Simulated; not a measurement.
Run report: Ti3Al, geometry relaxation (part 1 of 2)

Ti3Al (P1, 8 atoms in the cell), computed with DFT PBE, scalar-relativistic, plane waves, PAW, no spin polarisation.

The structure derives from an entry of the Crystallography Open Database. It belongs to a series of runs on one base structure; here: all atoms moved at random, sigma 0.15 A a component, cell strained at random, sigma 0.01; relaxed back.

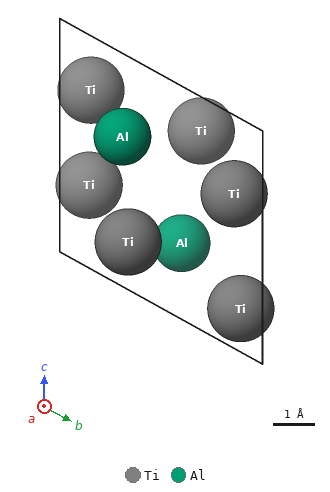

*The input geometry (spheres-only view of the cell of the calculation, set on other vectors, along the a axis). An atom can appear more than once, as a periodic image.*

**Input**
```yaml
crystal:
  lattice:
    - [5.7584471464, -0.0602097563, 0.0143102873]
    - [-2.9313667517, 5.0424800453, -0.0768231976]
    - [0.0115722218, -0.0650536166, 4.6682592968]
  atoms:
    - { symbol: Ti, position: [0.7901996857, 0.1457123281, 0.2248218401] }
    - { symbol: Ti, position: [0.7064515075, 0.8928785937, 0.7143553152] }
    - { symbol: Ti, position: [0.8436179633, 0.6981281251, 0.2296428487] }
    - { symbol: Ti, position: [0.1970726581, 0.8601175383, 0.711251815] }
    - { symbol: Ti, position: [0.3873342629, 0.1544069077, 0.2758920469] }
    - { symbol: Ti, position: [0.1333327527, 0.3380698401, 0.8163562645] }
    - { symbol: Al, position: [0.2748297228, 0.6009916144, 0.2737274204] }
    - { symbol: Al, position: [0.667161447, 0.3096950525, 0.7539524492] }
basis:
  ecutwfc: 420
kpoints:
  mp_grid: { grid: [6, 6, 8] }
hamiltonian:
  xc: pbe
scf:
  occupations: { method: gaussian, width: 0.15 }
output:
  forces: true
  stress: true
  eigenvalues: true
relax:
  adjacent_minimum: "off"
  f_tol: 0.01
  max_steps: 80
  cell: { stress_tol: 0.1 }
```

Run on 2 threads of Intel Xeon (Sapphire Rapids), 32 GiB of memory available, shared host.

Run as:
```bash
dft run input.yaml --threads 2 --pin off --max-ram 5120MiB --backend cpu --events-out ev --progress --plain --runs-dir out
```

**Output**
```
Engine: dft, x86_64-unknown-linux-gnu
Pseudopotentials: kind: paw
Pseudopotential: Ti, paw, valence charge 12, recommended cutoff 420 eV (normal), Ti.paw
Pseudopotential: Al, paw, valence charge 3, recommended cutoff 420 eV (normal), Al.paw
Functional definition: PBE
  parameter kappa = 0.804
  parameter beta = 0.06672455060314922
  exchange = pbe_x(kappa = kappa, mu = beta*pi^2/3)
  correlation = pbe_c(beta = beta)
Crystal: 8 atoms, lattice volume = 134.701 Å³
Basis set: ecut = 420 eV, 2661 PW (Γ), exchange–correlation on 80×80×64 points (8 copies of the dense FFT grid, shifted against one another)
Bands: 47, of which v1, the nominal top of the filled ones, is band 39 counted from 1 (38 counted from 0)
Symmetry: 1 space group operations
Space group: P1 (ITA 1), of the structure as read, at distance tolerance 5.1e-5 Å
k-points: 148 of 288 (time reversal used)
Non-local potential: Ti, projectors of the file, l = 0: 3, l = 1: 2, l = 2: 3, l = 3: 1
Non-local potential: Al, projectors of the file, l = 0: 2, l = 1: 2, l = 2: 1
PAW form: soft (Blöchl's): semilocal exchange-correlation on the pseudo side does not see the compensation charge
PAW one-centre angular grid: Ti, 590 points (default); XC on 64 Gauss nodes
PAW one-centre angular grid: Al, 110 points (default); XC on 64 Gauss nodes
Initial density: superposition of atomic densities (neutral atoms: chi_scale 0, normalization atom), corrected by the library's trained network
Initial wavefunctions: pseudopotential atomic-orbital guess
Functional: x = pbe(κ = 0.804, μ = 0.2195149727645171), c = pbe(β = 0.06672455060314922)
SCF iter   1: F=—  HF=-16072.555018 eV  |F-HF|=—  |Δ(HF+E_count)|=         —  Δρ=6.35e-3  dr2=4.35e-2  ethr=1.77e-3  ⟨swp⟩=5.9  Hψ=28095  notcnv=0
preconditioner: auto → Kerker (q_TF=auto, 2.491 Å⁻¹)  [metal: Δε(μ)=0.006 eV  Ē_g=2.902 eV  σ=0.150 eV  W_gap=0.02  n_scr=26 (ndim 8)  ℏωp=17.5 eV  f_vac=0.000  D(μ)=9.48/eV (n_scr^D=98)]
SCF iter   2: F=—  HF=-16072.555782 eV  |F-HF|=—  |Δ(HF+E_count)|=   7.64e-4  Δρ=3.57e-3  dr2=1.30e-2  ethr=5.58e-5  ⟨swp⟩=1.6  Hψ=8412  notcnv=0
SCF iter   3: F=—  HF=-16072.555406 eV  |F-HF|=—  |Δ(HF+E_count)|=   3.77e-4  Δρ=1.04e-3  dr2=1.64e-3  ethr=1.67e-5  ⟨swp⟩=2.0  Hψ=8611  notcnv=0
SCF iter   4: F=—  HF=-16072.555263 eV  |F-HF|=—  |Δ(HF+E_count)|=   1.43e-4  Δρ=3.20e-4  dr2=1.63e-4  ethr=2.10e-6  ⟨swp⟩=2.3  Hψ=8555  notcnv=0
SCF iter   5: F=—  HF=-16072.555254 eV  |F-HF|=—  |Δ(HF+E_count)|=   9.22e-6  Δρ=6.57e-5  dr2=6.70e-6  ethr=2.09e-7  ⟨swp⟩=2.2  Hψ=8588  notcnv=0
SCF iter   6: F=—  HF=-16072.555238 eV  |F-HF|=—  |Δ(HF+E_count)|=   1.59e-5  Δρ=2.15e-5  dr2=6.04e-7  ethr=8.59e-9  ⟨swp⟩=2.0  Hψ=9238  notcnv=0
SCF iter   7: F=-16072.555238 eV  HF=-16072.555238 eV  |F-HF|=1.98e-8  |Δ(HF+E_count)|=   7.03e-8  Δρ=4.89e-6  dr2=3.69e-8  ethr=1.28e-10  ⟨swp⟩=7.7  Hψ=26355  notcnv=0
SCF 1 converged in 7 iterations: F = -16072.555238 eV  dr2 = 3.69e-8
  greatest PAW one-centre occupation: 0.999 electrons in one spin orbital (limit 2), on the Ti atom at site 2 (counted from 0), in its partial waves of l = 0
relax step   1: F+E_penalty+E_count = -16072.55523767 eV  Δ(F+E_penalty+E_count) = +0.000e0 eV  max|allowed force component| = 3.217e0 eV/Å  Δτ_max = 0.0000 Å  P = +5.515 GPa  Ω = 134.701 Å³  (7 SCF iters, dr2 threshold 1.00e-7 eV, accepted)
Crystal: 8 atoms, lattice volume = 132.355 Å³
Basis set: ecut = 420 eV, 2637 PW (Γ), exchange–correlation on 80×80×64 points (8 copies of the dense FFT grid, shifted against one another)
Initial density: handed on by an earlier stage of this run
Initial wavefunctions: those handed on with the density
SCF iter   1: F=—  HF=-16074.911890 eV  |F-HF|=—  |Δ(HF+E_count)|=         —  Δρ=3.35e-2  dr2=4.29e0  ethr=3.10e-3  ⟨swp⟩=8.9  Hψ=30341  notcnv=0
preconditioner: auto → Kerker (q_TF=auto, 2.498 Å⁻¹)  [metal: Δε(μ)=0.005 eV  Ē_g=3.004 eV  σ=0.150 eV  W_gap=0.02  n_scr=26 (ndim 8)  ℏωp=17.7 eV  f_vac=0.000  D(μ)=6.96/eV (n_scr^D=70)]
SCF iter   2: F=—  HF=-16074.584458 eV  |F-HF|=—  |Δ(HF+E_count)|=   3.27e-1  Δρ=1.27e-2  dr2=6.58e-1  ethr=3.10e-3  ⟨swp⟩=2.8  Hψ=9243  notcnv=0  defer=72
SCF iter   3: F=—  HF=-16074.506988 eV  |F-HF|=—  |Δ(HF+E_count)|=   7.75e-2  Δρ=4.23e-3  dr2=4.14e-2  ethr=8.44e-4  ⟨swp⟩=2.0  Hψ=8342  notcnv=0  defer=72
SCF iter   4: F=—  HF=-16074.499920 eV  |F-HF|=—  |Δ(HF+E_count)|=   7.07e-3  Δρ=1.66e-3  dr2=9.67e-3  ethr=5.30e-5  ⟨swp⟩=2.0  Hψ=9116  notcnv=0  defer=72
SCF iter   5: F=—  HF=-16074.499117 eV  |F-HF|=—  |Δ(HF+E_count)|=   8.03e-4  Δρ=3.18e-4  dr2=2.61e-4  ethr=1.24e-5  ⟨swp⟩=2.0  Hψ=7797  notcnv=0  defer=72
SCF iter   6: F=—  HF=-16074.499048 eV  |F-HF|=—  |Δ(HF+E_count)|=   6.98e-5  Δρ=8.40e-5  dr2=1.28e-5  ethr=3.35e-7  ⟨swp⟩=2.0  Hψ=9270  notcnv=0  defer=72
SCF iter   7: F=—  HF=-16074.499046 eV  |F-HF|=—  |Δ(HF+E_count)|=   1.84e-6  Δρ=3.65e-5  dr2=2.87e-6  ethr=1.64e-8  ⟨swp⟩=2.0  Hψ=9197  notcnv=0  defer=72
SCF iter   8: F=-16074.499045 eV  HF=-16074.499046 eV  |F-HF|=9.11e-8  |Δ(HF+E_count)|=   3.35e-7  Δρ=7.56e-6  dr2=1.16e-7  ethr=1.03e-9  ⟨swp⟩=9.6  Hψ=29090  notcnv=0
SCF 2 converged in 8 iterations: F = -16074.499045 eV  dr2 = 1.16e-7
relax step   2: F+E_penalty+E_count = -16074.49904541 eV  Δ(F+E_penalty+E_count) = -1.944e0 eV  max|allowed force component| = 1.587e0 eV/Å  Δτ_max = 0.1946 Å  P = +2.684 GPa  Ω = 132.355 Å³  energy of the carried Pulay correction = +4.313e-4 eV  (8 SCF iters, dr2 threshold 8.00e-7 eV, accepted)
Crystal: 8 atoms, lattice volume = 132.992 Å³
Basis set: ecut = 420 eV, 2655 PW (Γ), exchange–correlation on 80×80×64 points (8 copies of the dense FFT grid, shifted against one another)
iter 1 solved again at ethr=2.77e-3 eV; its pass at ethr=3.10e-3 eV (dr2=2.16e0 eV) is discarded
SCF iter   1: F=—  HF=-16075.491937 eV  |F-HF|=—  |Δ(HF+E_count)|=         —  Δρ=2.59e-2  dr2=2.18e0  ethr=2.77e-3  ⟨swp⟩=1.0  Hψ=36212  notcnv=0
preconditioner: auto → Kerker (q_TF=auto, 2.496 Å⁻¹)  [metal: Δε(μ)=0.022 eV  Ē_g=2.986 eV  σ=0.150 eV  W_gap=0.08  n_scr=26 (ndim 8)  ℏωp=17.6 eV  f_vac=0.000  D(μ)=5.30/eV (n_scr^D=44)]
SCF iter   2: F=—  HF=-16075.313926 eV  |F-HF|=—  |Δ(HF+E_count)|=   1.78e-1  Δρ=1.05e-2  dr2=3.98e-1  ethr=2.77e-3  ⟨swp⟩=2.1  Hψ=8260  notcnv=0  defer=4
SCF iter   3: F=—  HF=-16075.256933 eV  |F-HF|=—  |Δ(HF+E_count)|=   5.70e-2  Δρ=3.04e-3  dr2=2.73e-2  ethr=5.10e-4  ⟨swp⟩=2.0  Hψ=8459  notcnv=0  defer=4
SCF iter   4: F=—  HF=-16075.251073 eV  |F-HF|=—  |Δ(HF+E_count)|=   5.86e-3  Δρ=9.94e-4  dr2=2.48e-3  ethr=3.50e-5  ⟨swp⟩=2.0  Hψ=9249  notcnv=0  defer=4
SCF iter   5: F=—  HF=-16075.250841 eV  |F-HF|=—  |Δ(HF+E_count)|=   2.32e-4  Δρ=2.33e-4  dr2=1.16e-4  ethr=3.18e-6  ⟨swp⟩=2.0  Hψ=7868  notcnv=0  defer=5
SCF iter   6: F=—  HF=-16075.250894 eV  |F-HF|=—  |Δ(HF+E_count)|=   5.32e-5  Δρ=6.37e-5  dr2=8.10e-6  ethr=1.48e-7  ⟨swp⟩=2.0  Hψ=9268  notcnv=0  defer=7
SCF iter   7: F=—  HF=-16075.250893 eV  |F-HF|=—  |Δ(HF+E_count)|=   1.04e-6  Δρ=2.53e-5  dr2=1.37e-6  ethr=1.03e-9  ⟨swp⟩=9.2  Hψ=29687  notcnv=0
SCF iter   8: F=-16075.250893 eV  HF=-16075.250893 eV  |F-HF|=4.48e-8  |Δ(HF+E_count)|=   1.70e-7  Δρ=5.51e-6  dr2=5.57e-8  ethr=1.03e-9  ⟨swp⟩=5.2  Hψ=24034  notcnv=0
SCF 3 converged in 8 iterations: F = -16075.250893 eV  dr2 = 5.57e-8
  greatest PAW one-centre occupation: 0.999 electrons in one spin orbital (limit 2), on the Ti atom at site 5 (counted from 0), in its partial waves of l = 0
relax step   3: F+E_penalty+E_count = -16075.25089285 eV  Δ(F+E_penalty+E_count) = -7.518e-1 eV  max|allowed force component| = 2.465e-1 eV/Å  Δτ_max = 0.2000 Å  P = +0.534 GPa  Ω = 132.992 Å³  energy of the carried Pulay correction = +3.135e-4 eV  (8 SCF iters, dr2 threshold 8.00e-7 eV, accepted)
Crystal: 8 atoms, lattice volume = 134.273 Å³
Basis set: ecut = 420 eV, 2667 PW (Γ), exchange–correlation on 80×80×64 points (8 copies of the dense FFT grid, shifted against one another)
iter 1 solved again at ethr=1.30e-4 eV; its pass at ethr=3.10e-3 eV (dr2=1.01e-1 eV) is discarded
SCF iter   1: F=—  HF=-16075.289313 eV  |F-HF|=—  |Δ(HF+E_count)|=         —  Δρ=5.47e-3  dr2=1.01e-1  ethr=1.30e-4  ⟨swp⟩=1.1  Hψ=33498  notcnv=0
preconditioner: auto → Kerker (q_TF=auto, 2.492 Å⁻¹)  [metal: Δε(μ)=0.022 eV  Ē_g=2.953 eV  σ=0.150 eV  W_gap=0.08  n_scr=26 (ndim 8)  ℏωp=17.6 eV  f_vac=0.000  D(μ)=5.01/eV (n_scr^D=44)]
SCF iter   2: F=—  HF=-16075.278929 eV  |F-HF|=—  |Δ(HF+E_count)|=   1.04e-2  Δρ=2.58e-3  dr2=2.79e-2  ethr=1.30e-4  ⟨swp⟩=1.0  Hψ=6960  notcnv=0
SCF iter   3: F=—  HF=-16075.273436 eV  |F-HF|=—  |Δ(HF+E_count)|=   5.49e-3  Δρ=5.63e-4  dr2=1.50e-3  ethr=3.58e-5  ⟨swp⟩=2.0  Hψ=8937  notcnv=0
SCF iter   4: F=—  HF=-16075.273071 eV  |F-HF|=—  |Δ(HF+E_count)|=   3.65e-4  Δρ=1.27e-4  dr2=2.90e-5  ethr=1.92e-6  ⟨swp⟩=2.0  Hψ=9183  notcnv=0
SCF iter   5: F=—  HF=-16075.273164 eV  |F-HF|=—  |Δ(HF+E_count)|=   9.28e-5  Δρ=3.86e-5  dr2=2.89e-6  ethr=3.72e-8  ⟨swp⟩=2.0  Hψ=9300  notcnv=0
SCF iter   6: F=-16075.273163 eV  HF=-16075.273163 eV  |F-HF|=1.56e-7  |Δ(HF+E_count)|=   4.46e-7  Δρ=1.06e-5  dr2=2.06e-7  ethr=1.03e-9  ⟨swp⟩=8.4  Hψ=28705  notcnv=0
SCF 4 converged in 6 iterations: F = -16075.273163 eV  dr2 = 2.06e-7
  greatest PAW one-centre occupation: 0.999 electrons in one spin orbital (limit 2), on the Ti atom at site 4 (counted from 0), in its partial waves of l = 0
relax step   4: F+E_penalty+E_count = -16075.27316303 eV  Δ(F+E_penalty+E_count) = -2.227e-2 eV  max|allowed force component| = 9.525e-2 eV/Å  Δτ_max = 0.0409 Å  P = -0.603 GPa  Ω = 134.273 Å³  energy of the carried Pulay correction = +7.819e-5 eV  (6 SCF iters, dr2 threshold 8.00e-7 eV, accepted)
Crystal: 8 atoms, lattice volume = 133.270 Å³
iter 1 solved again at ethr=8.01e-6 eV; its pass at ethr=3.10e-3 eV (dr2=6.25e-3 eV) is discarded
SCF iter   1: F=—  HF=-16075.278519 eV  |F-HF|=—  |Δ(HF+E_count)|=         —  Δρ=1.29e-3  dr2=6.38e-3  ethr=8.01e-6  ⟨swp⟩=2.9  Hψ=33438  notcnv=0
preconditioner: auto → Kerker (q_TF=auto, 2.495 Å⁻¹)  [metal: Δε(μ)=0.028 eV  Ē_g=2.959 eV  σ=0.150 eV  W_gap=0.10  n_scr=26 (ndim 8)  ℏωp=17.6 eV  f_vac=0.000  D(μ)=5.01/eV (n_scr^D=44)]
SCF iter   2: F=—  HF=-16075.277602 eV  |F-HF|=—  |Δ(HF+E_count)|=   9.18e-4  Δρ=7.80e-4  dr2=2.84e-3  ethr=8.01e-6  ⟨swp⟩=1.0  Hψ=6962  notcnv=0
SCF iter   3: F=—  HF=-16075.276884 eV  |F-HF|=—  |Δ(HF+E_count)|=   7.17e-4  Δρ=1.16e-4  dr2=1.64e-5  ethr=3.64e-6  ⟨swp⟩=2.0  Hψ=9172  notcnv=0
SCF iter   4: F=—  HF=-16075.276951 eV  |F-HF|=—  |Δ(HF+E_count)|=   6.67e-5  Δρ=4.31e-5  dr2=2.97e-6  ethr=2.10e-8  ⟨swp⟩=2.0  Hψ=10946  notcnv=0
iter 5 did not close the SCF: its close was put off for the readings that it lacked (scf_convergence_deferred on its scf_iter line)
SCF iter   5: F=-16075.276950 eV  HF=-16075.276950 eV  |F-HF|=6.62e-8  |Δ(HF+E_count)|=   6.46e-7  Δρ=9.19e-6  dr2=1.37e-7  ethr=3.81e-9  ⟨swp⟩=2.0  Hψ=9152  notcnv=0
SCF iter   6: F=-16075.276950 eV  HF=-16075.276950 eV  |F-HF|=4.03e-9  |Δ(HF+E_count)|=   3.29e-8  Δρ=2.47e-6  dr2=6.13e-9  ethr=1.76e-10  ⟨swp⟩=3.0  Hψ=22839  notcnv=0
SCF 5 converged in 6 iterations: F = -16075.276950 eV  dr2 = 6.13e-9
relax step   5: F+E_penalty+E_count = -16075.27695011 eV  Δ(F+E_penalty+E_count) = -3.787e-3 eV  max|allowed force component| = 1.108e-2 eV/Å  Δτ_max = 0.0105 Å  P = +0.255 GPa  Ω = 133.270 Å³  energy of the carried Pulay correction = +2.622e-4 eV  (6 SCF iters, dr2 threshold 8.00e-7 eV, accepted)
Crystal: 8 atoms, lattice volume = 133.572 Å³
iter 1 solved again at ethr=1.07e-7 eV; its pass at ethr=3.10e-3 eV (dr2=8.36e-5 eV) is discarded
SCF iter   1: F=—  HF=-16075.277112 eV  |F-HF|=—  |Δ(HF+E_count)|=         —  Δρ=1.69e-4  dr2=8.57e-5  ethr=1.07e-7  ⟨swp⟩=2.3  Hψ=32993  notcnv=0
preconditioner: auto → Kerker (q_TF=auto, 2.494 Å⁻¹)  [metal: Δε(μ)=0.033 eV  Ē_g=2.957 eV  σ=0.150 eV  W_gap=0.12  n_scr=26 (ndim 8)  ℏωp=17.6 eV  f_vac=0.000  D(μ)=5.00/eV (n_scr^D=44)]
SCF iter   2: F=—  HF=-16075.277174 eV  |F-HF|=—  |Δ(HF+E_count)|=   6.23e-5  Δρ=9.84e-5  dr2=3.77e-5  ethr=1.07e-7  ⟨swp⟩=1.2  Hψ=6984  notcnv=0
SCF iter   3: F=—  HF=-16075.277165 eV  |F-HF|=—  |Δ(HF+E_count)|=   9.21e-6  Δρ=1.94e-5  dr2=8.44e-7  ethr=4.83e-8  ⟨swp⟩=2.0  Hψ=9110  notcnv=0
iter 4 did not close the SCF: its close was put off for the readings that it lacked (scf_convergence_deferred on its scf_iter line)
SCF iter   4: F=-16075.277165 eV  HF=-16075.277165 eV  |F-HF|=3.73e-8  |Δ(HF+E_count)|=   2.87e-7  Δρ=6.89e-6  dr2=7.12e-8  ethr=1.08e-9  ⟨swp⟩=3.0  Hψ=13837  notcnv=0
iter 5 did not close the SCF: its close was put off for the readings that it lacked (scf_convergence_deferred on its scf_iter line)
SCF iter   5: F=-16075.277165 eV  HF=-16075.277165 eV  |F-HF|=2.30e-9  |Δ(HF+E_count)|=   1.06e-8  Δρ=1.69e-6  dr2=3.92e-9  ethr=9.13e-11  ⟨swp⟩=2.0  Hψ=9169  notcnv=0
SCF iter   6: F=-16075.277165 eV  HF=-16075.277165 eV  |F-HF|=1.31e-10  |Δ(HF+E_count)|=   1.16e-9  Δρ=4.62e-7  dr2=2.25e-10  ethr=5.02e-12  ⟨swp⟩=1.1  Hψ=19441  notcnv=0
SCF 6 converged in 6 iterations: F = -16075.277165 eV  dr2 = 2.25e-10
  greatest PAW one-centre occupation: 0.999 electrons in one spin orbital (limit 2), on the Ti atom at site 1 (counted from 0), in its partial waves of l = 0
relax step   6: F+E_penalty+E_count = -16075.27716488 eV  Δ(F+E_penalty+E_count) = -2.148e-4 eV  max|allowed force component| = 2.648e-3 eV/Å  Δτ_max = 0.0018 Å  P = -0.007 GPa  Ω = 133.572 Å³  energy of the carried Pulay correction = +2.067e-4 eV  (6 SCF iters, dr2 threshold 2.01e-7 eV, accepted)
Initial wavefunctions: pseudopotential atomic-orbital guess (no wavefunctions were taken with the density)
iter 1 solved again at ethr=8.97e-7 eV; its pass at ethr=3.10e-3 eV (dr2=7.00e-4 eV) is discarded
SCF iter   1: F=—  HF=-16075.276901 eV  |F-HF|=—  |Δ(HF+E_count)|=         —  Δρ=8.70e-5  dr2=2.99e-7  ethr=8.97e-7  ⟨swp⟩=3.7  Hψ=44110  notcnv=0
eigensolver tolerance schedule: the retry pair's looser diagonalisation over-reported the residual by 2339.22 of it (diagonalisation noise at 2.10 of the residual, at the tolerance the schedule requests for it); recorded, not acted on — ethr = c·dr2/N_el stays at c = 1.0e-1
SCF iter   2: F=—  HF=-16075.276994 eV  |F-HF|=—  |Δ(HF+E_count)|=   9.32e-5  Δρ=4.42e-5  dr2=7.95e-8  ethr=3.83e-10  ⟨swp⟩=2.5  Hψ=9884  notcnv=0
SCF iter   3: F=—  HF=-16075.277000 eV  |F-HF|=—  |Δ(HF+E_count)|=   5.33e-6  Δρ=2.40e-6  dr2=1.34e-9  ethr=1.02e-10  ⟨swp⟩=2.6  Hψ=10678  notcnv=0
iter 4 did not close the SCF: its close was put off for the readings that it lacked (scf_convergence_deferred on its scf_iter line)
SCF iter   4: F=-16075.277000 eV  HF=-16075.277000 eV  |F-HF|=6.55e-11  |Δ(HF+E_count)|=   1.11e-8  Δρ=4.73e-7  dr2=1.51e-10  ethr=1.71e-12  ⟨swp⟩=2.1  Hψ=12045  notcnv=0
iter 5 did not close the SCF: its close was put off for the readings that it lacked (scf_convergence_deferred on its scf_iter line)
SCF iter   5: F=-16075.277000 eV  HF=-16075.277000 eV  |F-HF|=7.28e-12  |Δ(HF+E_count)|=  8.73e-11  Δρ=1.27e-7  dr2=1.76e-11  ethr=1.00e-12  ⟨swp⟩=1.0  Hψ=6956  notcnv=0
SCF iter   6: F=-16075.277000 eV  HF=-16075.277000 eV  |F-HF|=0.00e0  |Δ(HF+E_count)|=    0.00e0  Δρ=2.47e-8  dr2=1.02e-12  ethr=1.00e-12  ⟨swp⟩=2.3  Hψ=19976  notcnv=0
SCF 7 converged in 6 iterations: F = -16075.277000 eV  dr2 = 1.02e-12
relax step   7: F+E_penalty+E_count = -16075.27699959 eV  Δ(F+E_penalty+E_count) = +1.653e-4 eV  max|allowed force component| = 2.639e-3 eV/Å  Δτ_max = 0.0000 Å  P = -0.007 GPa  Ω = 133.572 Å³  stress off target by 1.56e-2 GPa  SCF on the basis re-selected at this cell (its energy is not comparable with the rows above)  (6 SCF iters)
```

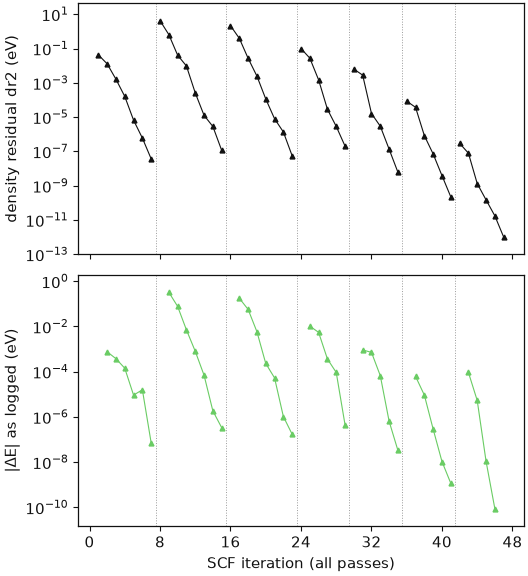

*Convergence of the self-consistent field: density residual dr2 and size of the energy change against the SCF iteration. The dotted lines part the SCF passes of the relaxation: geometry steps, rejected trials and re-solves on a re-selected basis.*

The 7 passes take 6 to 8 iterations each, 47 in all.

Time and hardware: the PBE cell relaxation behind this (8 atoms in its input) took 3.9 min of wall time on 2 threads of Intel Xeon Platinum 8488C (Sapphire Rapids). The machine was shared, so the time is rough. The program was a development build.
